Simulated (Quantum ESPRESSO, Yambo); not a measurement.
# A GW chain in Yambo: P2Ru (Pnnm), part 3 of 3

Wanted: ground state, empty states, screening and self-energy for P2Ru (Pnnm).

Quantum ESPRESSO 7.5 and Yambo 5.3.0; LDA and many-body steps on it, plane waves. Known limits of the many-body steps: not at the basis limit; no spin polarisation; d states lean on the start; no spin-orbit coupling; coarse k mesh.

So far. Step 3 (Bands along the symmetry lines): The gap is 0.461 eV, as in the run before at this level. Step 4 (Empty states on the mesh, 4×4×6 mesh, 153 bands): On this mesh the gap is 0.548 eV. The earlier step found 0.461 eV, so this mesh misses an edge.

## Step 6: Screening and self-energy, 4×4×6 mesh, 153 bands, screening to 122.5 eV

G0W0 replaces the xc potential by the self-energy, built once from these orbitals. Only a window of levels is corrected, while the sums run over the empty bands that the input names.

This step: G0W0 on LDA, plane waves, norm-conserving pseudopotentials.

Contents of gw1.in:

```
HF_and_locXC
gw0
dyson
ppa
em1d
rim_cut
RandQpts= 1000000
RandGvec= 1 RL
EXXRLvcs= 80 Ry
VXCRLvcs= 320 Ry
Chimod= "HARTREE"
% BndsRnXp
 1 | 153 |
%
NGsBlkXp= 9 Ry
% LongDrXp
 1 | 1 | 1 |
%
% GbndRnge
 1 | 153 |
%
DysSolver= "n"
ExtendOut
PPAPntXp= 27.21138 eV
% QPkrange
 12 | 12 | 25 | 28 |
 2 | 2 | 25 | 28 |
 6 | 6 | 25 | 28 |
 1 | 1 | 25 | 28 |
%
```

Command:

```bash
> OMP_NUM_THREADS=2 mpirun -n 8 yambo -F gw1.in -J gw1 -C gw1 > gw1.log
```

The program printed:

```text
 Yambo, version 5.3.0

 [02] CORE Variables Setup
 =========================

  [... cell, symmetries and grids as in the set-up ...]

  [02.05] Energies & Occupations
  ==============================

  [X] === General ===
  [X] Electronic Temperature                        :  0.000000  0.000000 [eV K]
  [X] Bosonic    Temperature                        :  0.000000  0.000000 [eV K]
  [X] Finite Temperature mode                       : no
  [X] El. density                                   :  0.60083E+24 [cm-3]
  [X] Fermi Level                                   :  13.70514 [eV]

  [X] === Gaps and Widths ===
  [X] Conduction Band Min                           :  0.548228 [eV]
  [X] Valence Band Max                              :  0.000000 [eV]
  [X] Filled Bands                                  :  26
  [X] Empty Bands                                   :   27  153
  [X] Direct Gap                                    :  1.178833 [eV]
  [X] Direct Gap localized at k                     :   6
  [X] Indirect Gap                                  :  0.548228 [eV]
  [X] Indirect Gap between kpts                     :  12   2
  [X] Last valence band width                       :  1.302964 [eV]
  [X] 1st conduction band width                     :  3.265674 [eV]

 [03] Transferred momenta grid and indexing
 ==========================================

 IBZ Q-points                                      :   40
 BZ  Q-points                                      :   96

 K/Q-points units:
 rlu = crystal or reduced units; cc = cartesian coordinates; iku = interal k-units

 Q [ 1]         [rlu]:  0.000000  0.000000  0.000000
 Q [ 2]         [rlu]:  0.000000  0.000000  0.166667
 Q [ 3]         [rlu]:  0.000000  0.000000  0.333333
 Q [ 4]         [rlu]:  0.000000  0.000000 -0.500000
 Q [ 5]         [rlu]:  0.000000  0.250000  0.000000
 Q [ 6]         [rlu]:  0.000000  0.250000  0.166667
 Q [ 7]         [rlu]:  0.000000  0.250000  0.333333
 Q [ 8]         [rlu]:  0.000000  0.250000 -0.500000
 Q [ 9]         [rlu]:  0.000000 -0.500000  0.000000
 Q [10]         [rlu]:  0.000000 -0.500000  0.166667
     [... 28 further rows ...]
 Q [39]         [rlu]: -0.250000  0.250000 -0.333333
 Q [40]         [rlu]: -0.250000  0.250000  0.500000

 [04] Coloumb potential Random Integration (RIM)
 ===============================================

  [04.01] RIM initialization
  ==========================

  * Diagonal components only detected *

  8 x (sBL volume)        :  0.035392 [a.u.]
  sBZ random points       :  1000000
  Points outside the sBZ  :   7992674
  RL volume               :  0.424710 [a.u.]
  Integrated volume       :  0.425099 [a.u.]

  [04.02] RIM integrals
  =====================

  Gamma point sphere radius             :  0.059555 [a.u.]
  Points outside the sphere             :   799819
  [Int_sBZ(q=0) 1/q^2]*(Vol_sBZ)^(-1/3) =:  7.613287
                                 should be <:  7.795600

  Summary of Coulomb integrals for non-metallic bands |Q|[au] RIM/Bare

  Q [1] 0.100000E-4 0.976613 * Q [5] 0.141090 0.949420
  Q [13] 0.162448 1.036057 * Q [2] 0.193024 1.134640
  Q [17] 0.215164 1.022078 * Q [37] 0.215164 1.022974
  Q [6] 0.239091 1.066289 * Q [14] 0.252285 1.073107
  Q [9] 0.282179 0.994224 * Q [18] 0.289057 1.042090
  Q [38] 0.289057 1.041773 * Q [25] 0.324896 1.016038
  Q [21] 0.325599 1.003193 * Q [10] 0.341882 1.014980
  Q [29] 0.354208 1.012226 * Q [26] 0.377910 1.021752
  Q [22] 0.378514 1.013352 * Q [3] 0.386048 1.037103
  Q [30] 0.403388 1.016892 * Q [7] 0.411023 1.029293
[...]
Q [4] 0.579072 1.016964 * Q [8] 0.596013 1.015097
  Q [16] 0.601427 1.015171 * Q [40] 0.617754 1.013944
  Q [20] 0.617754 1.013598 * Q [12] 0.644166 1.011532
  Q [28] 0.663990 1.011416 * Q [24] 0.664334 1.010580
  Q [32] 0.678814 1.010426 * Q [36] 0.721462 1.008504

 [05] Dipoles
 ============

  [05.01] Setup: observables and procedures
  =========================================

  [WARNING] [x,Vnl] slows the Dipoles computation. To neglect it rename the ns.kb_pp file

 [06] Dynamic Dielectric Matrix (PPA)
 ====================================

 [SLK-Inversion]  Pools        :  2
 [SLK-Inversion]  BLACS grid   :  2  2

 [WR./gw1//ndb.pp]---------------------------------------------------------------
  Brillouin Zone Q/K grids (IBZ/BZ)                :   40   96   40   96
  RL vectors                                       :   8787 [WF]
  Coulomb cutoff potential                         : none
  Electronic Temperature                           :  0.000000 [K]
  Bosonic    Temperature                           :  0.000000 [K]
  PPA    diel. fun.  energies                      : Slater exchange(X)+Perdew & Wang(C)
  wavefunctions                                    : Slater exchange(X)+Perdew & Wang(C)
  Global Gauge                                     : length
  X matrix size                                    :  275
  X band range                                     :    1  153
  X e/h energy range                               : -1.000000 -1.000000 [eV]
  X Time ordering                                  : R
  X Hxc Kernel                                     : HARTREE
  X Drude frequency                                :  0.000000  0.000000
  X poles                                          :  100.0000 [o/o]
  RL vectors in the sum                            :   8787
  [r,Vnl] included                                 : yes
  Field direction                                  :  0.577350E-5  0.577350E-5  0.577350E-5
  BZ energy Double Grid                            : no
  BZ energy DbGd points                            : 0
  BZ Q point size factor                           : -1.000000
  X Optical Averaged directions                    : none

 [07] Local Exchange-Correlation + Non-Local Fock
 ================================================

 [VXC] Plane waves :   56515
 [EXS] Plane waves :   7051

 QP @ state[ 1 ] K range:  1  2
 QP @ state[ 1 ] b range:  25  28
 QP @ state[ 2 ] K range:   6   6
 QP @ state[ 2 ] b range:  25  28
 QP @ state[ 3 ] K range:  12  12
 QP @ state[ 3 ] b range:  25  28

 [xc] Functional : Slater exchange(X)+Perdew & Wang(C)
 [xc] LIBXC used to calculate xc functional
  PP Number of Atomic Species                      :  2
  NLCC RL compoments                               :   56515
  PP Number of Atomic Species                      :  2
  NLCC RL compoments                               :   56515

 [xc] E_xc :  -26.95435 [Ha]
      E_xc :  -53.90870 [Ry]

  Local XC kind (lXC) : Slater exchange(X)+Perdew & Wang(C)
  Non-Local XC kind (nlXC) : Hartree-Fock

  Corrections @ K [1] :  [eV]
 <25|nlXC|25> = -23.67550 -0.13463E-17 <25|lXC|25> = -20.31744  0.000000
 <26|nlXC|26> = -24.12420  0.23843E-16 <26|lXC|26> = -20.76052  0.37763E-15
 <27|nlXC|27> = -8.988761 -0.13327E-17 <27|lXC|27> = -12.39179  0.000000
 <28|nlXC|28> = -8.180889  0.36050E-18 <28|lXC|28> = -12.53329  0.000000

  Corrections @ K [2] :  [eV]
 <25|nlXC|25> = -21.27775 -0.25915E-18 <25|lXC|25> = -18.69262  0.37763E-15
 <26|nlXC|26> = -22.33937 -0.11538E-16 <26|lXC|26> = -19.07912  0.18882E-15
 <27|nlXC|27> = -13.36509  0.11195E-17 <27|lXC|27> = -16.21555  0.000000
 <28|nlXC|28> = -9.744945  0.74167E-18 <28|lXC|28> = -13.41506  0.23602E-16

  Corrections @ K [6] :  [eV]
 <25|nlXC|25> = -15.96664  0.39891E-17 <25|lXC|25> = -14.07908  0.14161E-15
 <26|nlXC|26> = -21.42513 -0.57054E-17 <26|lXC|26> = -18.80146 -0.75527E-15
 <27|nlXC|27> = -13.33744  0.10019E-17 <27|lXC|27> = -16.25719  0.94408E-16
 <28|nlXC|28> = -11.02829 -0.30681E-18 <28|lXC|28> = -14.51999  0.52367E-16

  Corrections @ K [12] :  [eV]
 <25|nlXC|25> = -14.77300 -0.82485E-17 <25|lXC|25> = -13.24685 -0.94408E-16
 <26|nlXC|26> = -14.77257  0.80244E-17 <26|lXC|26> = -13.24685 -0.11801E-16
 <27|nlXC|27> = -15.80385 -0.27694E-19 <27|lXC|27> = -19.93322 -0.18882E-15
 <28|nlXC|28> = -15.80468  0.10281E-17 <28|lXC|28> = -19.93311 -0.35403E-16

 [08] Dyson equation: Newton solver
 ==================================

  [08.01] G0W0 (W PPA)
  ====================

  [  GW  ] Bands range     :    1  153
  [GW/PPA] G damping       :  0.100000 [eV]

  QP @ state[ 1 ] K range:  1  2
  QP @ state[ 1 ] b range:  25  28
  QP @ state[ 2 ] K range:   6   6
  QP @ state[ 2 ] b range:  25  28
  QP @ state[ 3 ] K range:  12  12
  QP @ state[ 3 ] b range:  25  28

   Sc/G bands                                       :    1  153
   Sc/G damping                                     :  0.100000 ev
   Sc bands terminator                              : no
   Sx RL components                                 :   7051

   QP @ state[ 1 ] K range                          :  1  2
   QP @ state[ 1 ] b range                          :  25  28
   QP @ state[ 2 ] K range                          :   6   6
   QP @ state[ 2 ] b range                          :  25  28
   QP @ state[ 3 ] K range                          :  12  12
   QP @ state[ 3 ] b range                          :  25  28
   GF energies kind                                 : Slater exchange(X)+Perdew & Wang(C)
   GF WF`s kind                                     : Slater exchange(X)+Perdew & Wang(C)
   Xs energies kind                                 : Slater exchange(X)+Perdew & Wang(C)
   Xs WF`s kind                                     : Slater exchange(X)+Perdew & Wang(C)

 [11] Game Over & Game summary
```

Numbers from this step:

| Property | Result |
| --- | --- |
| G0W0 gap on the mesh | 0.6865 eV |
| starting gap on the mesh | 0.5482 eV |
| k of the valence top | 0, 0, 0 |
| k of the conduction bottom | 0, 0, 0.1667 |
| least direct G0W0 gap on the computed points | 1.230 eV |
| Z at the valence top | 0.7659 |
| Z at the conduction bottom | 0.7830 |

The gap on the mesh goes from 0.55 eV to 0.69 eV, a correction of +0.14 eV. The start differs from the 0.46 eV found before because the two sample other k points.

Limits: finite bands, cutoff and mesh; no spin polarisation; d states lean on the start; no spin-orbit coupling; coarse k mesh. v1 is the top filled band, c1 the lowest empty one. Levels before and after the correction, in eV, zero at the valence-band top of each column:

```
           conduction bottom  valence top
Kohn-Sham               0.55         0.00
     G0W0               0.69         0.00
```

```
                    level  energy (eV)
Kohn-Sham            Γ v2       -0.532
Kohn-Sham            Γ v1       -0.266
Kohn-Sham            Γ c1        1.566
Kohn-Sham            Γ c2        3.077
Kohn-Sham  (0 0 0.167) v2       -1.147
Kohn-Sham  (0 0 0.167) v1       -0.677
Kohn-Sham  (0 0 0.167) c1        0.548
Kohn-Sham  (0 0 0.167) c2        1.422
     G0W0            Γ v2       -0.294
     G0W0            Γ v1        0.000
     G0W0            Γ c1        1.319
     G0W0            Γ c2        2.857
     G0W0  (0 0 0.167) v2       -0.993
     G0W0  (0 0 0.167) v1       -0.575
     G0W0  (0 0 0.167) c1        0.686
     G0W0  (0 0 0.167) c2        1.314
```

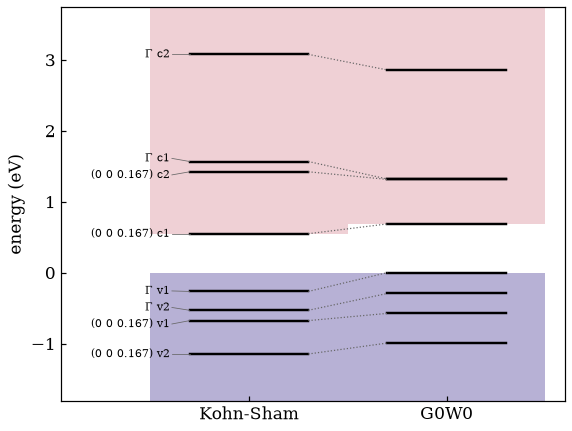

Levels before and after the correction. Shaded: valence and conduction bands.

## Step 7: Where the time went

Times are wall times on the hardware named with each run, good to a factor of about two.

| step | time | memory (GiB) |
| --- | --- | --- |
| ground state | 17 s | 1.2 |
| bands along the symmetry lines | 11 s | 1.3 |
| empty states on the mesh | 39 s | 1.1 |

## Step 8: What came out

| Property | Result |
| --- | --- |
| LDA gap | 0.46 eV, indirect |
| G0W0 gap on the mesh | 0.69 eV |
| G0W0 gap over the zone (rigid shift) | 0.60 eV |
| GW settings | 4×4×6 mesh, 153 bands, screening to 122.5 eV, Godby-Needs plasmon pole |
| known limits | not at the basis limit; no spin polarisation; d states lean on the start; no spin-orbit coupling; coarse k mesh |

In words: G0W0 moves the gap on the mesh from 0.55 eV to 0.69 eV (+0.14 eV), with Z of 0.77 and 0.78 at the edges. The mesh misses the band edges by 0.09 eV in all; a rigid shift gives 0.60 eV for the zone. The dearest step here is «screening and self-energy». Bands and cutoff are finite, so the gap is not at the basis limit. The miss can reach some tenths of an eV and take either sign; the mesh is an error of its own. A denser mesh or path gives a starting gap of 0.46 eV: the GW mesh misses a band edge, so its gaps are not the fundamental one. The 4×4×6 mesh is coarse for this cell, which bears on the long-range parts of exchange and screening. The runs have no spin polarisation. For a closed low-spin shell that is the natural state; where a d or f shell is open it is a constraint, and the gap is then not the crystal's own. With d states at the gap, one-shot GW leans hard on its start. The many-body steps are scalar-relativistic: spin-orbit coupling is not in them.

[Paths, hosts, dates, memory and timing lines, banners, echoed tables and standing remarks are left out of the program output.]

[Logs are printed without paths, hosts, clocks, repeated set-up lines and the standing remarks that a program may print on its own settings, such as how far it seeks lower states.]

[Runs of the session that timed out or met a known fault of the program may be left out.]

[Hosts, paths, dates, database ids (printed as entryN), source tags and the programs' standing remarks are cut or masked in the printed files.]
